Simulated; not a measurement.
# Charge state −1 of Sc_Si in SiC (F-43m)

Wanted: the geometry of Sc_Si at charge −1 in SiC (F-43m), and the states that it brings. We take a cell of 54 host atoms with 1 Si taken out and 1 Sc put in.

Program: an electronic-structure code. Level of theory: plane-wave PAW DFT, r2SCAN; relaxation and single points of a defect supercell at fixed charge in a uniform background. Results are calculated unless marked as measured.

## (1) Set-up

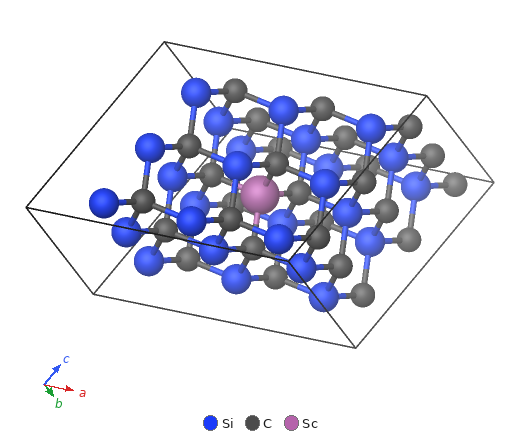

Start, viewed from a free direction; silicon blue, carbon dark grey, scandium purple.

The cell holds 54 atoms: 26 Si, 27 C and 1 Sc. Its edges and angles: a = 9.242 Å, b = 9.242 Å, c = 9.242 Å, α = 60.0°, β = 60.0°, γ = 60.0°. It derives from SiC (space group F-43m). Nearest the centre at fractional (0.333, 0.667, 0.667): Sc35 at 0.00 Å, C30 at 1.89 Å, C34 at 1.89 Å, C36 at 1.89 Å, C18 at 1.89 Å, Si25 at 3.08 Å, Si23 at 3.08 Å, Si13 at 3.08 Å. The cell carries charge −1.

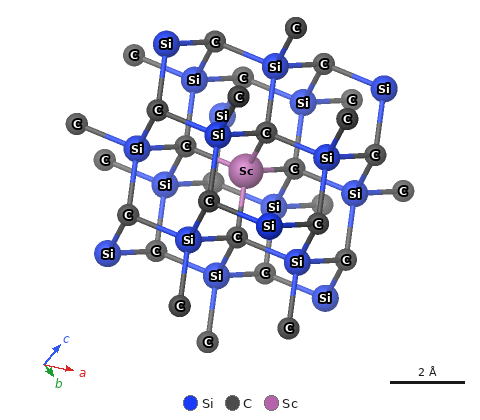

The atoms within 5 Å of the centre.

Screening for the image-charge correction: ε∞ = 7.06, ε0 = 10.43, computed on the host (DFPT, PBEsol, on the r2SCAN cell), and a cell off the functional's own equilibrium shifts the ionic part.

The cell's shortest repeat is 9.2 Å.

## (2) Geometry, r2SCAN

Each atom starts 0.05 Å or so off its site in a random direction: a symmetric start keeps its symmetry, and would miss off-centre moves and Jahn–Teller distortions. Forces are taken on a 2×2×2 shifted mesh. The cell holds 1 electron more than the neutral one, with a uniform background that keeps it neutral on the whole.

qm1.relax/input.yaml

```yaml
crystal:
  lattice:
    - [0.0, 6.53488873, 6.53488873]
    - [6.53488873, 0.0, 6.53488873]
    - [6.53488873, 6.53488873, 0.0]
  atoms:
    - { symbol: Si, position: [0.0, 0.0, 0.0] }
    - { symbol: C, position: [0.08333333, 0.08333333, 0.08333333] }
    - { symbol: Si, position: [0.0, 0.0, 0.33333333] }
    - { symbol: C, position: [0.08333333, 0.08333333, 0.41666667] }
    - { symbol: Si, position: [0.0, 0.0, 0.66666667] }
    - { symbol: C, position: [0.08333333, 0.08333333, 0.75] }
    - { symbol: Si, position: [0.0, 0.33333333, 0.0] }
    - { symbol: C, position: [0.08333333, 0.41666667, 0.08333333] }
    - { symbol: Si, position: [0.0, 0.33333333, 0.33333333] }
    - { symbol: C, position: [0.08333333, 0.41666667, 0.41666667] }
    - { symbol: Si, position: [0.0, 0.33333333, 0.66666667] }
    - { symbol: C, position: [0.08333333, 0.41666667, 0.75] }
    - { symbol: Si, position: [0.0, 0.66666667, 0.0] }
    - { symbol: C, position: [0.08333333, 0.75, 0.08333333] }
    - { symbol: Si, position: [0.0, 0.66666667, 0.33333333] }
    - { symbol: C, position: [0.08333333, 0.75, 0.41666667] }
    - { symbol: Si, position: [0.0, 0.66666667, 0.66666667] }
    - { symbol: C, position: [0.08333333, 0.75, 0.75] }
    - { symbol: Si, position: [0.33333333, 0.0, 0.0] }
    - { symbol: C, position: [0.41666667, 0.08333333, 0.08333333] }
    - { symbol: Si, position: [0.33333333, 0.0, 0.33333333] }
    - { symbol: C, position: [0.41666667, 0.08333333, 0.41666667] }
    - { symbol: Si, position: [0.33333333, 0.0, 0.66666667] }
    - { symbol: C, position: [0.41666667, 0.08333333, 0.75] }
    - { symbol: Si, position: [0.33333333, 0.33333333, 0.0] }
    - { symbol: C, position: [0.41666667, 0.41666667, 0.08333333] }
    - { symbol: Si, position: [0.33333333, 0.33333333, 0.33333333] }
    - { symbol: C, position: [0.41666667, 0.41666667, 0.41666667] }
    - { symbol: Si, position: [0.33333333, 0.33333333, 0.66666667] }
    - { symbol: C, position: [0.41666667, 0.41666667, 0.75] }
    - { symbol: Si, position: [0.33333333, 0.66666667, 0.0] }
    - { symbol: C, position: [0.41666667, 0.75, 0.08333333] }
    - { symbol: Si, position: [0.33333333, 0.66666667, 0.33333333] }
    - { symbol: C, position: [0.41666667, 0.75, 0.41666667] }
    - { symbol: Sc, position: [0.33333333, 0.66666667, 0.66666667] }
    - { symbol: C, position: [0.41666667, 0.75, 0.75] }
    - { symbol: Si, position: [0.66666667, 0.0, 0.0] }
    - { symbol: C, position: [0.75, 0.08333333, 0.08333333] }
    - { symbol: Si, position: [0.66666667, 0.0, 0.33333333] }
    - { symbol: C, position: [0.75, 0.08333333, 0.41666667] }
    - { symbol: Si, position: [0.66666667, 0.0, 0.66666667] }
    - { symbol: C, position: [0.75, 0.08333333, 0.75] }
    - { symbol: Si, position: [0.66666667, 0.33333333, 0.0] }
    - { symbol: C, position: [0.75, 0.41666667, 0.08333333] }
    - { symbol: Si, position: [0.66666667, 0.33333333, 0.33333333] }
    - { symbol: C, position: [0.75, 0.41666667, 0.41666667] }
    - { symbol: Si, position: [0.66666667, 0.33333333, 0.66666667] }
    - { symbol: C, position: [0.75, 0.41666667, 0.75] }
    - { symbol: Si, position: [0.66666667, 0.66666667, 0.0] }
    - { symbol: C, position: [0.75, 0.75, 0.08333333] }
    - { symbol: Si, position: [0.66666667, 0.66666667, 0.33333333] }
    - { symbol: C, position: [0.75, 0.75, 0.41666667] }
    - { symbol: Si, position: [0.66666667, 0.66666667, 0.66666667] }
    - { symbol: C, position: [0.75, 0.75, 0.75] }
  host:
    repeats: [3, 3, 3]
    atoms:
      - { symbol: Si, position: [0.0, 0.0, 0.0] }
      - { symbol: C, position: [0.25, 0.25, 0.25] }
total_charge: -1
basis:
  ecutwfc: 500
  xc_grid: 2
hamiltonian:
  xc: r2scan
  pseudopotentials: { kind: paw, paw: { folder: soft_1 } }
kpoints:
  mp_grid: { grid: [2, 2, 2], shift: [0.5, 0.5, 0.5] }
scf:
  occupations: { method: fixed }
  max_iter: 80
output:
  forces: true
  charged_corrections:
    epsilon: 7.06
    static_epsilon: 10.43
    defect_position: [0.333333, 0.666667, 0.666667]
relax:
  f_tol: 0.02
  max_steps: 80
  random_displacement: { amplitude: 0.05, seed: 1457 }
checkpoint:
  write: "../qm1.relax.run"
  compress: false
  write_wavefunctions: true
  write_every: 100000
```

On the command line:

```bash
$ dft run input.yaml --threads 4 --pin off --max-ram 7536MiB --backend cpu --events-out ev --progress --plain --runs-dir out
```

Numbers of over 12 decimals in the logs are rounded to 6 here.

The program printed:

```text
[... repeated set-up lines and file paths are left out, and long positions are rounded to six places ...]
Engine: dft, aarch64-unknown-linux-gnu
Pseudopotentials: kind: paw
Pseudopotential: Si, paw, valence charge 4, recommended cutoff 500 eV (meta_gga), soft_1/Si.paw
Pseudopotential: C, paw, valence charge 4, recommended cutoff 500 eV (meta_gga), soft_1/C.paw
Pseudopotential: Sc, paw, valence charge 11, recommended cutoff 500 eV (meta_gga), soft_1/Sc.paw
Functional definition: r2SCAN
  parameter k0 = 0.174
  parameter k1 = 0.065
  parameter a1 = 4.9479
  exchange = r2scan_x(k0 = k0, k1 = k1, a1 = a1)
  correlation = r2scan_c
Crystal: 54 atoms, lattice volume = 558.142 Å³
Basis set: ecut = 500 eV, 14163 PW (Γ), exchange–correlation on 144×144×144 points (8 copies of the dense FFT grid, shifted against one another)
Bands: 166, of which v1, the nominal top of the filled ones, is band 112 counted from 1 (111 counted from 0)
Symmetry: 1 space group operations
k-points: 4 of 8 (time reversal used)
Non-local potential: Si, projectors of the file, l = 0: 2, l = 1: 2, l = 2: 1
Non-local potential: C, projectors of the file, l = 0: 2, l = 1: 2, l = 2: 1
Non-local potential: Sc, projectors of the file, l = 0: 3, l = 1: 2, l = 2: 3, l = 3: 1
PAW form: soft (Blöchl's): semilocal exchange-correlation on the pseudo side does not see the compensation charge
PAW frozen core: Si, regenerated for the run's functional (the file was generated under x = pbe(κ = 0.804, μ = 0.219515), c = pbe(β = 0.066725))
PAW frozen core: C, regenerated for the run's functional (the file was generated under x = pbe(κ = 0.804, μ = 0.219515), c = pbe(β = 0.066725))
PAW frozen core: Sc, regenerated for the run's functional (the file was generated under x = pbe(κ = 0.804, μ = 0.219515), c = pbe(β = 0.066725))
PAW one-centre angular grid: Si, 302 points (default); XC on 160 Gauss nodes
PAW one-centre angular grid: C, 302 points (default); XC on 219 of its mesh's 2255 points in the sphere
PAW one-centre angular grid: Sc, 590 points (default); XC on 224 Gauss nodes
Initial density: superposition of atomic densities (chi_scale 0.1, normalization cell, long waves kept (reshape's long-wave potential 0.13 eV rms))
Initial wavefunctions: pseudopotential atomic-orbital guess
Functional: x = r2scan, c = r2scan; τ floored in thin density (d = 2e-4 eV/Å³)
SCF iter   1: F=—  HF=-25584.627710 eV  |F-HF|=—  |Δ(HF+E_count)|=         —  Δρ=1.35e-1  dr2=1.41e2  dr2_τ=1.45e1  ethr=3.10e-3  ⟨swp⟩=5.0  Hψ=2321  notcnv=0  defer=208
preconditioner: auto → Resta (q_TF=auto, 2.343 Å⁻¹)  ε∞=4.0  [insulator: Δε(μ)=3.086 eV  Ē_g=13.237 eV  n_scr=112 (ndim 8)  ℏωp=23.1 eV  f_vac=0.000  ε∞_Penn≈4.0]
SCF iter   2: F=—  HF=-25549.831063 eV  |F-HF|=—  |Δ(HF+E_count)|=    3.48e1  Δρ=5.08e-2  dr2=1.51e1  dr2_τ=1.39e0  ethr=3.10e-3  ⟨swp⟩=3.8  Hψ=1491  notcnv=0  defer=205
SCF iter   3: F=—  HF=-25550.150806 eV  |F-HF|=—  |Δ(HF+E_count)|=   3.20e-1  Δρ=1.89e-2  dr2=1.31e0  dr2_τ=4.10e-2  ethr=3.10e-3  ⟨swp⟩=3.0  Hψ=964  notcnv=0  defer=203
SCF iter   4: F=—  HF=-25550.415078 eV  |F-HF|=—  |Δ(HF+E_count)|=   2.64e-1  Δρ=2.38e-3  dr2=3.31e-2  dr2_τ=4.95e-3  ethr=5.83e-4  ⟨swp⟩=3.0  Hψ=1140  notcnv=0  defer=204
SCF iter   5: F=—  HF=-25550.413102 eV  |F-HF|=—  |Δ(HF+E_count)|=   1.98e-3  Δρ=7.35e-4  dr2=2.36e-3  dr2_τ=3.52e-4  ethr=1.48e-5  ⟨swp⟩=3.0  Hψ=935  notcnv=0  defer=208
SCF iter   6: F=—  HF=-25550.413570 eV  |F-HF|=—  |Δ(HF+E_count)|=   4.68e-4  Δρ=1.84e-4  dr2=1.71e-4  dr2_τ=1.23e-5  ethr=1.05e-6  ⟨swp⟩=2.0  Hψ=820  notcnv=0  defer=208
SCF iter   7: F=—  HF=-25550.413643 eV  |F-HF|=—  |Δ(HF+E_count)|=   7.33e-5  Δρ=5.03e-5  dr2=1.33e-5  dr2_τ=9.59e-7  ethr=7.63e-8  ⟨swp⟩=2.0  Hψ=904  notcnv=0  defer=208
SCF iter   8: F=-25550.413645 eV  HF=-25550.413645 eV  |F-HF|=6.50e-7  |Δ(HF+E_count)|=   2.48e-6  Δρ=1.44e-5  dr2=1.44e-6  dr2_τ=1.03e-7  ethr=4.46e-9  ⟨swp⟩=5.0  Hψ=1910  notcnv=0
SCF 1 converged in 8 iterations: F = -25550.413645 eV  dr2 = 1.44e-6
  greatest PAW one-centre occupation: 0.998 electrons in one spin orbital (limit 2), on the Sc atom at site 34 (counted from 0), in its partial waves of l = 0
relax step   1: F+E_penalty+E_count = -25550.41364465 eV  Δ(F+E_penalty+E_count) = +0.000e0 eV  max|allowed force component| = 5.649e0 eV/Å  Δτ_max = 0.0000 Å  (8 SCF iters, dr2 threshold 1.00e-5 eV, accepted)
[... the SCF cycles and remarks between the steps are left out from here to the last step ...]
relax step   2: F+E_penalty+E_count = -25553.75147355 eV  Δ(F+E_penalty+E_count) = -3.338e0 eV  max|allowed force component| = 1.990e0 eV/Å  Δτ_max = 0.1434 Å  (6 SCF iters, dr2 threshold 1.00e-4 eV, accepted)
relax step   3: F+E_penalty+E_count = -25554.55557965 eV  Δ(F+E_penalty+E_count) = -8.041e-1 eV  max|allowed force component| = 1.813e-1 eV/Å  Δτ_max = 0.0954 Å  (6 SCF iters, dr2 threshold 1.00e-4 eV, accepted)
relax step   4: F+E_penalty+E_count = -25554.56452646 eV  Δ(F+E_penalty+E_count) = -8.947e-3 eV  max|allowed force component| = 8.977e-3 eV/Å  Δτ_max = 0.0070 Å  (5 SCF iters, dr2 threshold 2.05e-6 eV, accepted)
iter 1 solved again at ethr=1.68e-10 eV; its pass at ethr=3.10e-3 eV (dr2=3.77e-7 eV) is discarded
SCF iter   1: F=—  HF=-25554.564526 eV  |F-HF|=—  |Δ(HF+E_count)|=         —  Δρ=8.23e-6  dr2=3.78e-7  dr2_τ=5.52e-8  ethr=1.68e-10  ⟨swp⟩=1.0  Hψ=1564  notcnv=0  defer=204
SCF iter   2: F=-25554.564527 eV  HF=-25554.564527 eV  |F-HF|=4.65e-8  |Δ(HF+E_count)|=   3.76e-8  Δρ=4.21e-6  dr2=8.42e-8  dr2_τ=4.42e-9  ethr=4.46e-11  ⟨swp⟩=3.0  Hψ=2207  notcnv=0
SCF 5 converged in 2 iterations: F = -25554.564527 eV  dr2 = 8.42e-8
relax step   5: F+E_penalty+E_count = -25554.56452657 eV  Δ(F+E_penalty+E_count) = -1.128e-7 eV  max|allowed force component| = 8.997e-3 eV/Å  Δτ_max = 0.0000 Å  (2 SCF iters, accepted)
NSCF: frozen V_eff on 4 k-points
the band table was solved once a step of the walk had ended and its energy, with any forces and stress, was formed, with the checks that follow a solve (3856 applications of the Hamiltonian). They found nothing against the state; [...]
iter 1 solved again at ethr=3.75e-11 eV; its pass at ethr=3.10e-3 eV (dr2=8.40e-8 eV) is discarded
SCF iter   1: F=—  HF=-25554.564527 eV  |F-HF|=—  |Δ(HF+E_count)|=         —  Δρ=4.21e-6  dr2=8.41e-8  dr2_τ=4.43e-9  ethr=3.75e-11  ⟨swp⟩=1.0  Hψ=1844  notcnv=0
SCF iter   2: F=-25554.564527 eV  HF=-25554.564527 eV  |F-HF|=2.06e-8  |Δ(HF+E_count)|=   3.41e-8  Δρ=2.66e-6  dr2=3.42e-8  dr2_τ=7.28e-10  ethr=3.75e-11  ⟨swp⟩=3.0  Hψ=1540  notcnv=0
SCF 6 converged in 2 iterations: F = -25554.564527 eV  dr2 = 3.42e-8
NSCF: frozen V_eff on 4 k-points
the band table was solved once a step of the walk had ended and its energy, with any forces and stress, was formed, with the checks that follow a solve (2482 applications of the Hamiltonian). They found nothing against the state; [...]
SCF converged after 2 iterations
Free energy (F): -25554.564527 eV
Harris-Foulkes:  -25554.564527 eV  (|F-HF|=2.06e-8)
Internal energy: -25554.564527 eV  (E = F + TS)
E sigma→0 (E₀):  -25554.564527 eV
Fermi energy:    9.767546 eV
--- Per-component energies (eV) ---
  E_band       = 562.139068
  E_kinetic    = 3816.708912
  E_local      = -3572.277288  (includes V_loc(G=0)·N_el)
  E_nonlocal   = 1314.238863
  E_hartree    = 1275.877889
  E_xc         = -2784.970367
  E_vxc        = -3268.711179  (∫ρ·V_xc dr)
  E_paw        = -17221.479624  (= ΣΔE_a)
  E_vpaw       = -434.172356  (= ΣTr[D̂ρ^β])
  E_aug_tail   = 0.000400  (compensation charges beyond the density's cutoff)
  E_vtau       = 154.595936  (kinetic-family band-sum trace: ∫τ·v_τ [+ j·A + Jᵃ·Aᵃ] dr)
  E_ewald      = -8379.768665
  E_core_change = -2.894647  (= ΣΔE_core)
  E_smearing   = -0.000000  (= −TS)
  E_closure    = -0.000000  (closes the sum)
  E_deformation_potential = -18.364788  (in the stress; not in F)
  Σ components = -25554.564527   (vs F -25554.564527, Δ=0.00e0)
--- Forces (eV/Å), atoms counted from 1 ---
  atom   1  Si    -0.00094256    -0.00142985    -0.00011092
  atom   2  C      0.00045649     0.00010721    -0.00101817
  [... 2 atoms left out ...]
  atom   5  Si     0.00154636    -0.00314534    -0.00069864
  [... 7 atoms left out ...]
  atom  13  Si    -0.00040974    -0.00289204    -0.00146365
  [... 4 atoms left out ...]
  atom  18  C      0.00534402     0.00153604     0.00004708
  [... 4 atoms left out ...]
  atom  23  Si    -0.00163526     0.00220354    -0.00162592
  [... 6 atoms left out ...]
  atom  30  C     -0.00057715     0.00710995    -0.00180941
  atom  31  Si    -0.00230812    -0.00475094     0.00585870
  [... 2 atoms left out ...]
  atom  34  C     -0.00004683     0.00222247     0.00542133
  atom  35  Sc    -0.00315472    -0.00273761    -0.00114577
  atom  36  C      0.00455157     0.00899978     0.00444141
  [... 16 atoms left out ...]
  atom  53  Si     0.00440434    -0.00315947    -0.00345479
  [... 1 atom left out ...]
  max |Σ_I F_I| component: 1.61e-3 eV/Å
--- Charged-cell corrections in eV (Makov–Payne, q = -1.000 e, ε = 10.430) ---
  F (periodic)     = -25554.564527  (uncorrected; the corrections below are reported, never added to it)
  E_corr1          = +0.242156  (monopole, q²α_M/2εL)
  F Makov-Payne    = -25554.322370  (F + E_corr1; no measured alignment; for a localised charge, not one spread in a band: unchecked)
  no potential alignment in this run, which stands beside a crystal: run the host's input off dft write-host-input, and read the two finished runs by dft place-levels (neither reads a slab, a wire or a sheet, whose cell leaves a vacuum)
--- Band table (eV) ---
  k-point 0: bands = ["-39.1226", "-17.0092", "-17.0089", "-17.0088", [... 158 left out ...] "18.0286", "18.1957", "18.1958", "18.4494"]
  k-point 1: bands = ["-39.1226", "-17.0092", "-17.0089", "-17.0088", [... 158 left out ...] "18.1331", "18.1363", "18.1811", "18.2236"]
  [... further k-points left out ...]
--- Relaxed structure (5 steps of the walk, 5 accepted, 0 SCFs on fresh bases) ---
  F+E_penalty+E_count = -25554.56452657 eV   max|allowed force component| = 8.997e-3 eV/Å
  atoms:
    - { symbol: Si, position: [-0.000329, -0.000617, 0.000393] }
    - { symbol: C, position: [0.082727, 0.083068, 0.084077] }
    [... 2 atoms left out ...]
    - { symbol: Si, position: [-0.003189, -0.000828, 0.668960] }
    [... 7 atoms left out ...]
    - { symbol: Si, position: [-0.003222, 0.667932, 0.000228] }
    [... 4 atoms left out ...]
    - { symbol: C, position: [0.057200, 0.758236, 0.759275] }
    [... 4 atoms left out ...]
    - { symbol: Si, position: [0.334241, -0.000787, 0.668996] }
    [... 6 atoms left out ...]
    - { symbol: C, position: [0.424517, 0.390933, 0.759274] }
    - { symbol: Si, position: [0.334231, 0.667972, 0.000231] }
    [... 2 atoms left out ...]
    - { symbol: C, position: [0.424483, 0.758267, 0.391951] }
    - { symbol: Sc, position: [0.332715, 0.666442, 0.667478] }
    - { symbol: C, position: [0.424540, 0.758314, 0.759305] }
    [... 16 atoms left out ...]
    - { symbol: Si, position: [0.665467, 0.667985, 0.669000] }
    [... 1 atom left out ...]
```

Elapsed: 1.8 min, on 4 threads of Arm Neoverse V2, shared host; peak memory 2.8 GiB; 6.9 min of CPU time.

Step by step:

| step | energy less that of the first step (eV) | largest force component (eV/Å) |
| --- | --- | --- |
| 1 | 0.0000 | 5.6494 |
| 2 | -3.3378 | 1.9895 |
| 3 | -4.1419 | 0.1813 |
| 4 | -4.1509 | 0.0090 |
| 5 | -4.1509 | 0.0090 |

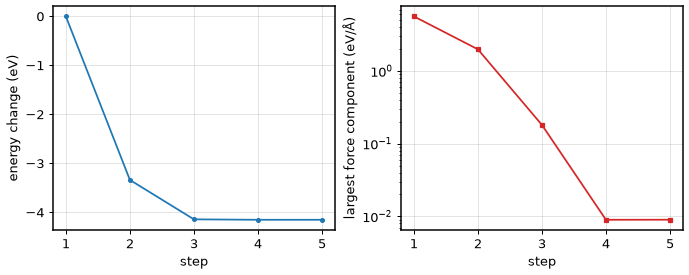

Energy and largest force along the relaxation.

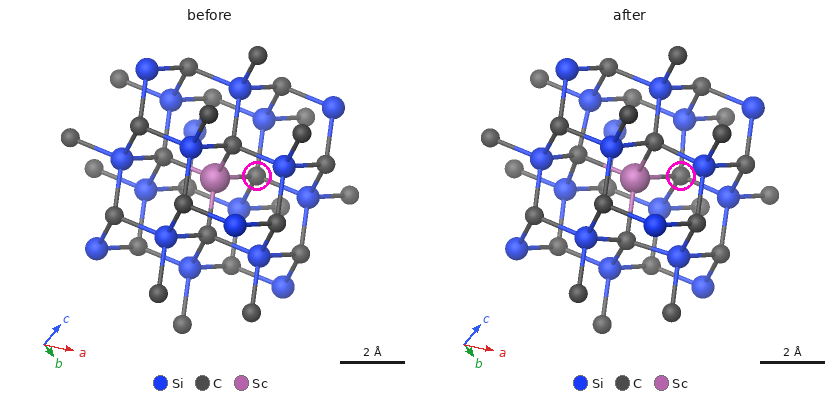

Before and after: the atoms that start within 5 Å of the centre. C36, which moves most, is ringed if it is among them.

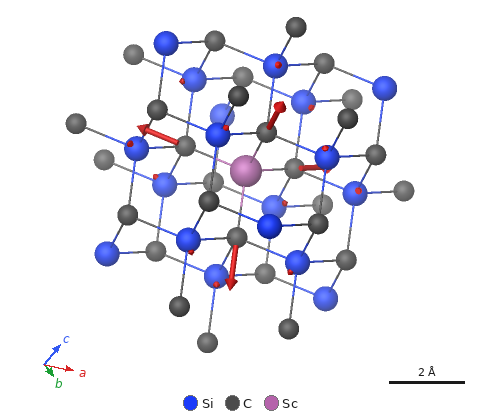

Displacements in the relaxation from the typed sites near the centre, exaggerated, the mean shift taken out; the longest in the cell stands for 0.19 Å.

The atoms that moved most (Å, from the sites as typed, ahead of the random displacement, the mean shift of all atoms taken out):

| atom | dx | dy | dz | length |
| --- | --- | --- | --- | --- |
| C36 | 0.112 | 0.112 | 0.112 | 0.193 |
| C34 | -0.111 | -0.111 | 0.111 | 0.192 |
| C30 | -0.111 | 0.111 | -0.111 | 0.192 |
| C18 | 0.111 | -0.111 | -0.111 | 0.192 |
| Si53 | 0.020 | 0.007 | 0.007 | 0.023 |
| Si23 | 0.007 | 0.020 | 0.007 | 0.023 |
| Si31 | 0.007 | 0.007 | 0.020 | 0.022 |
| Si47 | -0.007 | 0.007 | -0.020 | 0.022 |

The largest force component ends at 0.0090 eV/Å, within the tolerance of 0.02 eV/Å. The energy fell by 4.15 eV, counted from the randomly displaced start.

Neighbours of Sc35 at the end:

| atom | distance (Å) |
| --- | --- |
| C30 | 2.079 |
| C18 | 2.079 |
| C36 | 2.079 |
| C34 | 2.079 |
| Si31 | 3.089 |
| Si53 | 3.089 |
| Si23 | 3.090 |
| Si5 | 3.090 |
| Si51 | 3.090 |
| Si25 | 3.090 |
| Si13 | 3.090 |
| Si47 | 3.090 |
| Si21 | 3.090 |
| Si29 | 3.090 |
| Si17 | 3.090 |
| Si33 | 3.091 |

[end of part 1 of 2]

[Logs are printed without paths, hosts, clocks, repeated set-up lines and the standing remarks that a program may print on its own settings, such as how far it seeks lower states.]

[Hosts, paths, dates, database ids (printed as entryN), source tags and the programs' standing remarks are cut or masked in the printed files.]

[A defect's name tells the site on which it was built; relaxed atoms can leave that site.]

[For some hosts the program warned that the k-mesh of the response run may be too coarse for force constants and the static dielectric constant; such warnings are not shown here.]
